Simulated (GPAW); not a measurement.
# Bands of WO₃ along high-symmetry lines

WO₃ in the cubic space group Pm3̄m; a = 3.806 Å. These bands were taken from an LDA calculation by GPAW (a plane-wave cutoff of 600 eV). Dots are the computed points. Zero is the top of the valence band.

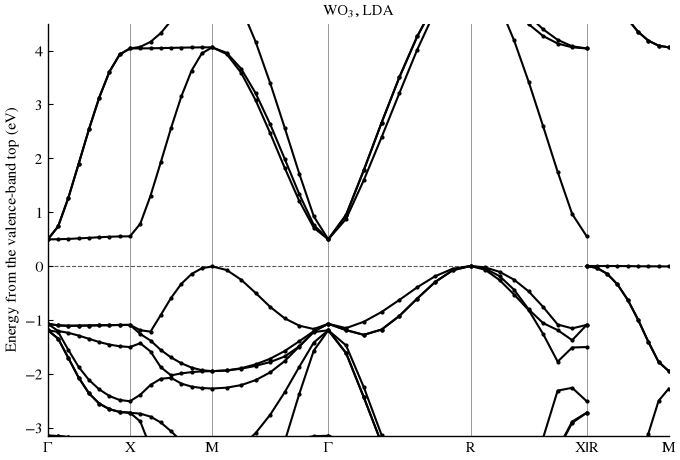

On the lines shown, the highest filled state is at R, the lowest empty one at Γ. That makes an indirect gap of 0.49 eV. Vertical transitions start at 1.57 eV, at Γ. Another maximum, at M, lies only 9 meV lower. Spin–orbit coupling is left out; with W in the crystal it would split and shift some of these bands, gaps included. The run says nothing on whether this crystal structure is the stable one.

Wall times in the study that this comes from, which may hold more runs than are used here (GPAW, LDA, WO3, 4 atoms, cutoff 600 eV), all on 4 MPI ranks of Arm Neoverse V2, shared host:

| run | k-mesh | wall time |
| --- | --- | --- |
| SCF | 6×6×6 | 6.8 s |
| bands | – | 7.9 s |

Each time is that of one step. Some steps read the files of earlier runs, which need not all be listed here.
